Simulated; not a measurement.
**Single-point calculation of Ti12CO (part 1 of 2)**

The run: single-point calculation of Ti12CO (slab, 14 atoms in the cell). Method and program: DFT, PBE, plane waves, PAW, PAW set soft_1, no spin polarisation.

The structure derives from an entry of the Crystallography Open Database. Figures and captions count atoms from 1; the log counts them from 0 in places.

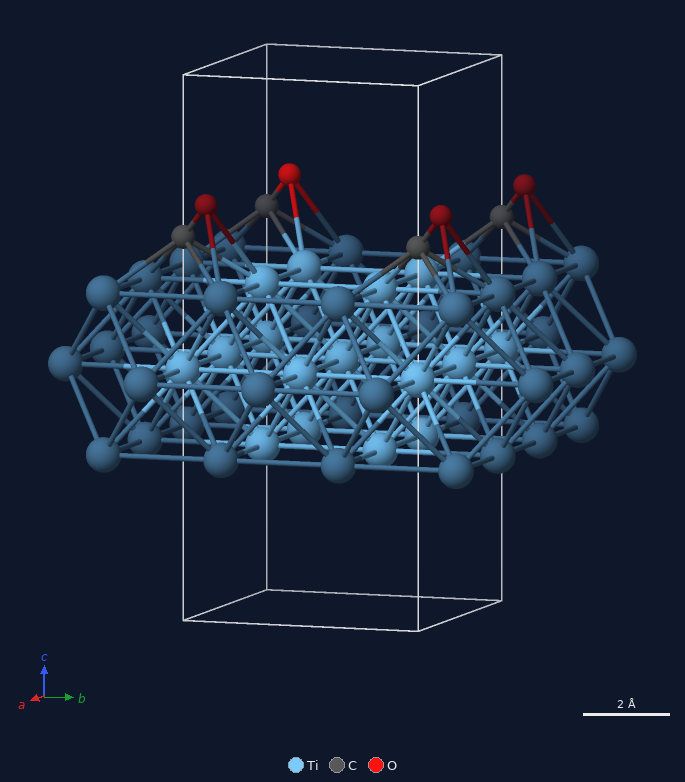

Fig. 1: The structure (ball-and-stick view of the cell of the calculation, with the vacuum cut short, seen slightly off an axis; neighbours outside the cell are drawn fainter). An atom can appear more than once, as a periodic image.

### The input
```yaml
crystal:
  lattice:
    - [5.8150893858, 0.0, 0.0]
    - [0.0, 5.8150893858, 0.0]
    - [0.0, 0.0, 21.805982752]
  atoms:
    - { symbol: Ti, position: [0.25, 0.25, 0.1834358967] }
    - { symbol: Ti, position: [0.25, 0.75, 0.1834358967] }
    - { symbol: Ti, position: [0.75, 0.25, 0.1834358967] }
    - { symbol: Ti, position: [0.75, 0.75, 0.1834358967] }
    - { symbol: Ti, position: [0.0, 0.0, 0.2707039498] }
    - { symbol: Ti, position: [0.0, 0.5, 0.2707039498] }
    - { symbol: Ti, position: [0.5, 0.0, 0.2707039498] }
    - { symbol: Ti, position: [0.5, 0.5, 0.2707039498] }
    - { symbol: Ti, position: [0.25, 0.25, 0.3579743615] }
    - { symbol: Ti, position: [0.25, 0.75, 0.3579743615] }
    - { symbol: Ti, position: [0.75, 0.25, 0.3579743615] }
    - { symbol: Ti, position: [0.75, 0.75, 0.3579743615] }
    - { symbol: C, position: [0.0, 0.0, 0.4134637202] }
    - { symbol: O, position: [0.0705271933, 0.1221566821, 0.4510792625] }
basis:
  ecutwfc: "58.8 Ry"
kpoints:
  mp_grid: { grid: [5, 5, 1] }
hamiltonian:
  xc: pbe
  pseudopotentials: { kind: paw, paw: { folder: soft_1 } }
scf:
  occupations: { method: gaussian, width: 0.1 }
output:
  forces: true
  eigenvalues: true
efield:
  axis: 3
  dipole_correction: true
  ramp_width: 0.04
```

Launched with:
```bash
dft run input.yaml --threads 2 --pin off --max-ram 6144MiB --backend cpu --events-out ev --progress --plain --runs-dir out
```

### The program's output
```
Engine: dft, aarch64-unknown-linux-gnu
Pseudopotentials: kind: paw
Pseudopotential: Ti, paw, valence charge 12, recommended cutoff 420 eV (normal), [file]
Pseudopotential: C, paw, valence charge 4, recommended cutoff 420 eV (normal), [file]
Pseudopotential: O, paw, valence charge 6, recommended cutoff 420 eV (normal), [file]
Functional definition: PBE
  parameter kappa = 0.804
  parameter beta = 0.06672455060314922
  exchange = pbe_x(kappa = kappa, mu = beta*pi^2/3)
  correlation = pbe_c(beta = beta)
Crystal: 14 atoms, lattice volume = 737.375 Å³
Basis set: ecut = 800.0147556320471 eV, 37829 PW (Γ), exchange–correlation on 108×108×432 points (8 copies of the dense FFT grid, shifted against one another)
Bands: 93, of which v1, the nominal top of the filled ones, is band 77 counted from 1 (76 counted from 0)
Symmetry: 1 space group operations
Space group: P1 (ITA 1), of the structure as read, at distance tolerance 9.0e-5 Å
k-points: 13 of 25 (time reversal used)
Non-local potential: Ti, projectors of the file, l = 0: 3, l = 1: 2, l = 2: 3, l = 3: 1
Non-local potential: C, projectors of the file, l = 0: 2, l = 1: 2, l = 2: 1
Non-local potential: O, projectors of the file, l = 0: 2, l = 1: 2, l = 2: 1
PAW form: soft (Blöchl's): semilocal exchange-correlation on the pseudo side does not see the compensation charge
PAW one-centre angular grid: Ti, 590 points (default); XC on 64 Gauss nodes
PAW one-centre angular grid: C, 110 points (default); XC on 64 Gauss nodes
PAW one-centre angular grid: O, 110 points (default); XC on 64 Gauss nodes
Initial density: superposition of atomic densities (neutral atoms: chi_scale 0, normalization atom)
Initial wavefunctions: pseudopotential atomic-orbital guess
Functional: x = pbe(κ = 0.804, μ = 0.2195149727645171), c = pbe(β = 0.06672455060314922)
SCF iter   1: F=—  HF=-30823.543449 eV  |F-HF|=—  |Δ(HF+E_count)|=         —  Δρ=5.98e-2  dr2=1.58e2  ethr=3.10e-3  p=-0.000 e·Å  D=-3.81e-9 V/Å  ΔV_dip=0.00 eV  dr2_dipole=4.19e-1  V_vac-E_F(+/−)=8.14/8.14 eV  ⟨swp⟩=9.5  Hψ=5882  notcnv=0
efield: sawtooth ramp at fractional position 0.7973 (placed from the atoms, in the widest stretch of the axis that holds none; the zero of the levels goes with the place), width 0.0400; the density the first Hamiltonian is built on has a dipole p = -0.000 e·Å; the dipole correction subtracts the counter field D = -3.81e-9 V/Å, which shifts the + side's vacuum level by +0.00 eV against the − side's; the planar-averaged density in the ramp window peaks in size at 5.3e-8 e/Å³
preconditioner: auto → LDOS  [metal: Δε(μ)=0.046 eV  Ē_g=3.714 eV  σ=0.100 eV  W_gap=0.25  n_scr=110 (ndim 8)  ℏωp=10.2 eV  f_vac=0.598  D(μ)=7.32/eV (n_scr^D=28)  β→1.0]
SCF iter   2: F=—  HF=-30886.246112 eV  |F-HF|=—  |Δ(HF+E_count)|=    6.27e1  Δρ=1.25e-1  dr2=2.55e3  ethr=3.10e-3  p=-1.223 e·Å  D=-3.00e-1 V/Å  ΔV_dip=6.54 eV  dr2_dipole=1.20e3  V_vac-E_F(+/−)=2.76/-3.78 eV  ⟨swp⟩=21.2  Hψ=15610  notcnv=0  defer=83  recentre
SCF iter   3: F=—  HF=-30810.726850 eV  |F-HF|=—  |Δ(HF+E_count)|=    7.55e1  Δρ=2.77e-2  dr2=2.09e1  ethr=3.10e-3  p=-0.106 e·Å  D=-2.60e-2 V/Å  ΔV_dip=0.57 eV  dr2_dipole=1.41e0  V_vac-E_F(+/−)=7.13/6.61 eV  ⟨swp⟩=16.2  Hψ=9098  notcnv=0  defer=66
SCF iter   4: F=—  HF=-30808.188323 eV  |F-HF|=—  |Δ(HF+E_count)|=    2.54e0  Δρ=1.09e-2  dr2=6.69e0  ethr=3.10e-3  p=0.877 e·Å  D=2.15e-1 V/Å  ΔV_dip=-4.69 eV  dr2_dipole=2.45e0  V_vac-E_F(+/−)=5.89/10.57 eV  ⟨swp⟩=6.0  Hψ=2573  notcnv=0  defer=60
SCF iter   5: F=—  HF=-30807.816288 eV  |F-HF|=—  |Δ(HF+E_count)|=   3.72e-1  Δρ=6.90e-3  dr2=2.31e0  ethr=3.10e-3  p=0.930 e·Å  D=2.28e-1 V/Å  ΔV_dip=-4.98 eV  dr2_dipole=1.09e0  V_vac-E_F(+/−)=5.36/10.30 eV  ⟨swp⟩=3.2  Hψ=1548  notcnv=0  defer=54
SCF iter   6: F=—  HF=-30807.228963 eV  |F-HF|=—  |Δ(HF+E_count)|=   5.87e-1  Δρ=3.69e-3  dr2=8.82e-1  ethr=1.50e-3  p=0.566 e·Å  D=1.39e-1 V/Å  ΔV_dip=-3.03 eV  dr2_dipole=1.14e-1  V_vac-E_F(+/−)=5.00/8.00 eV  ⟨swp⟩=5.2  Hψ=1810  notcnv=0  defer=64
SCF iter   7: F=—  HF=-30806.930305 eV  |F-HF|=—  |Δ(HF+E_count)|=   2.99e-1  Δρ=6.86e-3  dr2=3.73e0  ethr=5.72e-4  p=-0.161 e·Å  D=-3.96e-2 V/Å  ΔV_dip=0.86 eV  dr2_dipole=1.36e0  V_vac-E_F(+/−)=4.49/3.63 eV  ⟨swp⟩=6.0  Hψ=2250  notcnv=0  defer=64  recentre
SCF iter   8: F=—  HF=-30806.951344 eV  |F-HF|=—  |Δ(HF+E_count)|=   2.10e-2  Δρ=4.68e-3  dr2=7.86e-1  ethr=5.72e-4  p=0.158 e·Å  D=3.88e-2 V/Å  ΔV_dip=-0.85 eV  dr2_dipole=3.43e-1  V_vac-E_F(+/−)=4.87/5.72 eV  ⟨swp⟩=4.5  Hψ=1855  notcnv=0  defer=57
SCF iter   9: F=—  HF=-30807.527554 eV  |F-HF|=—  |Δ(HF+E_count)|=   5.76e-1  Δρ=7.27e-3  dr2=9.07e0  ethr=5.11e-4  p=-0.841 e·Å  D=-2.06e-1 V/Å  ΔV_dip=4.50 eV  dr2_dipole=5.40e0  V_vac-E_F(+/−)=4.16/-0.31 eV  ⟨swp⟩=6.5  Hψ=2424  notcnv=0  defer=55  recentre
SCF iter  10: F=—  HF=-30806.899865 eV  |F-HF|=—  |Δ(HF+E_count)|=   6.28e-1  Δρ=3.92e-3  dr2=2.11e0  ethr=5.11e-4  p=-0.184 e·Å  D=-4.51e-2 V/Å  ΔV_dip=0.98 eV  dr2_dipole=9.00e-1  V_vac-E_F(+/−)=4.46/3.48 eV  ⟨swp⟩=3.5  Hψ=1891  notcnv=0  defer=53
SCF iter  11: F=—  HF=-30806.906539 eV  |F-HF|=—  |Δ(HF+E_count)|=   6.67e-3  Δρ=2.98e-3  dr2=1.41e0  ethr=5.11e-4  p=-0.283 e·Å  D=-6.95e-2 V/Å  ΔV_dip=1.51 eV  dr2_dipole=7.15e-1  V_vac-E_F(+/−)=4.39/2.88 eV  ⟨swp⟩=1.1  Hψ=1190  notcnv=0  defer=53
SCF iter  12: F=—  HF=-30806.877761 eV  |F-HF|=—  |Δ(HF+E_count)|=   2.88e-2  Δρ=1.55e-3  dr2=3.92e-1  ethr=5.11e-4  p=-0.206 e·Å  D=-5.05e-2 V/Å  ΔV_dip=1.10 eV  dr2_dipole=1.94e-1  V_vac-E_F(+/−)=4.38/3.27 eV  ⟨swp⟩=1.2  Hψ=1192  notcnv=0  defer=53
SCF iter  13: F=—  HF=-30806.866061 eV  |F-HF|=—  |Δ(HF+E_count)|=   1.17e-2  Δρ=6.82e-4  dr2=4.69e-2  ethr=2.54e-4  p=-0.165 e·Å  D=-4.06e-2 V/Å  ΔV_dip=0.88 eV  dr2_dipole=2.28e-2  V_vac-E_F(+/−)=4.38/3.50 eV  ⟨swp⟩=1.5  Hψ=1180  notcnv=0  defer=53
SCF iter  14: F=—  HF=-30806.866122 eV  |F-HF|=—  |Δ(HF+E_count)|=   6.07e-5  Δρ=5.39e-4  dr2=1.77e-2  ethr=3.05e-5  p=-0.086 e·Å  D=-2.11e-2 V/Å  ΔV_dip=0.46 eV  dr2_dipole=2.84e-3  V_vac-E_F(+/−)=4.43/3.97 eV  ⟨swp⟩=3.2  Hψ=1612  notcnv=0  defer=53
SCF iter  15: F=—  HF=-30806.866494 eV  |F-HF|=—  |Δ(HF+E_count)|=   3.72e-4  Δρ=8.11e-5  dr2=1.21e-4  ethr=1.15e-5  p=-0.108 e·Å  D=-2.64e-2 V/Å  ΔV_dip=0.58 eV  dr2_dipole=5.86e-5  V_vac-E_F(+/−)=4.41/3.83 eV  ⟨swp⟩=2.2  Hψ=1313  notcnv=0  defer=53
SCF iter  16: F=—  HF=-30806.866970 eV  |F-HF|=—  |Δ(HF+E_count)|=   4.76e-4  Δρ=4.55e-5  dr2=9.94e-5  ethr=7.88e-8  p=-0.113 e·Å  D=-2.78e-2 V/Å  ΔV_dip=0.61 eV  dr2_dipole=3.22e-5  V_vac-E_F(+/−)=4.41/3.80 eV  ⟨swp⟩=4.6  Hψ=2021  notcnv=0  defer=53
SCF iter  17: F=—  HF=-30806.867598 eV  |F-HF|=—  |Δ(HF+E_count)|=   6.27e-4  Δρ=1.84e-5  dr2=7.97e-6  ethr=6.46e-8  p=-0.113 e·Å  D=-2.78e-2 V/Å  ΔV_dip=0.61 eV  dr2_dipole=1.96e-6  V_vac-E_F(+/−)=4.41/3.80 eV  ⟨swp⟩=2.1  Hψ=1556  notcnv=0  defer=54
SCF iter  18: F=—  HF=-30806.867606 eV  |F-HF|=—  |Δ(HF+E_count)|=   8.17e-6  Δρ=8.94e-6  dr2=2.16e-6  ethr=5.17e-9  p=-0.113 e·Å  D=-2.78e-2 V/Å  ΔV_dip=0.61 eV  dr2_dipole=6.05e-7  V_vac-E_F(+/−)=4.41/3.80 eV  ⟨swp⟩=2.8  Hψ=1611  notcnv=0  defer=54
SCF iter  19: F=—  HF=-30806.867607 eV  |F-HF|=—  |Δ(HF+E_count)|=   7.28e-7  Δρ=5.39e-6  dr2=4.60e-7  ethr=1.40e-9  p=-0.113 e·Å  D=-2.78e-2 V/Å  ΔV_dip=0.61 eV  dr2_dipole=2.69e-8  V_vac-E_F(+/−)=4.41/3.80 eV  ⟨swp⟩=2.0  Hψ=1528  notcnv=0  defer=54
SCF iter  20: F=—  HF=-30806.867607 eV  |F-HF|=—  |Δ(HF+E_count)|=   2.22e-7  Δρ=2.82e-6  dr2=1.79e-7  ethr=2.99e-10  p=-0.113 e·Å  D=-2.78e-2 V/Å  ΔV_dip=0.61 eV  dr2_dipole=3.21e-8  V_vac-E_F(+/−)=4.41/3.80 eV  ⟨swp⟩=2.7  Hψ=1592  notcnv=0  defer=54
SCF iter  21: F=-30806.867607 eV  HF=-30806.867607 eV  |F-HF|=7.02e-9  |Δ(HF+E_count)|=   6.49e-8  Δρ=1.48e-6  dr2=5.07e-8  ethr=6.49e-11  p=-0.113 e·Å  D=-2.78e-2 V/Å  ΔV_dip=0.61 eV  dr2_dipole=5.04e-9  V_vac-E_F(+/−)=4.41/3.80 eV  ⟨swp⟩=29.2  Hψ=8891  notcnv=0
SCF 1 converged in 21 iterations: F = -30806.867607 eV  dr2 = 5.07e-8
  greatest PAW one-centre occupation: 0.999 electrons in one spin orbital (limit 2), on the Ti atom at site 6 (counted from 0), in its partial waves of l = 0
```

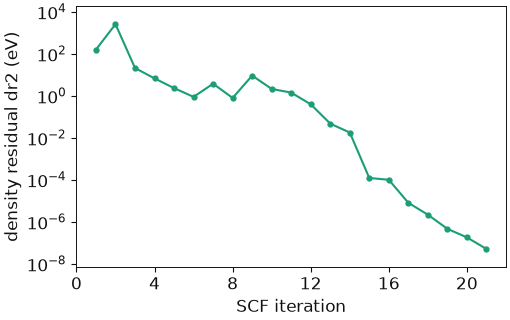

Fig. 2: Convergence of the self-consistent field: density residual dr2 against the SCF iteration. The residual falls unevenly and jumps up by a factor of two or more 3 times on the way down.

```
SCF converged after 21 iterations
Free energy (F): -30806.867607 eV
Harris-Foulkes:  -30806.867607 eV  (|F-HF|=7.02e-9)
Internal energy: -30806.707059 eV  (E = F + TS)
E sigma→0 (E₀):  -30806.787333 eV
Entropy (-TS):   -0.160548 eV (-11.468 meV/atom)
Fermi energy:    1.136930 eV
Dipole field:    D = -0.027811 V/Å  (p = -0.113331 e·Å, saw-weighted, corrected)
Work function:   Φ+ = 4.4101 eV   Φ− = 3.8036 eV
Levels:          The Fermi level and band energies are counted from a zero that moves with the ramp; work functions are not
--- Per-component energies (eV) ---
  E_band       = -3724.531358
  E_kinetic    = 3627.433465
  E_local      = -130069.514893  (includes V_loc(G=0)·N_el)
  E_nonlocal   = 810.004169
  E_hartree    = 62969.289480
  E_xc         = -1504.329049
  E_vxc        = -1883.501047  (∫ρ·V_xc dr)
  E_paw        = -12772.575634  (= ΣΔE_a)
  E_vpaw       = -2144.176758  (= ΣTr[D̂ρ^β])
  E_aug_tail   = -0.000023  (compensation charges beyond the density's cutoff)
  E_efield     = 0.001576  (sawtooth field / dipole correction)
  E_vefield    = -3.341969  (∫n·V_field dr)
  E_ewald      = 46132.983851
  E_smearing   = -0.160548  (= −TS)
  E_closure    = 0.000000  (closes the sum)
  Σ components = -30806.867607   (vs F -30806.867607, Δ=0.00e0)
```

The run behind this (14 atoms in its input) took 5.3 min (wall time) on 2 threads of Arm Neoverse V1, with a peak memory of 3.2 GiB. The host was shared, and the program was a development build.
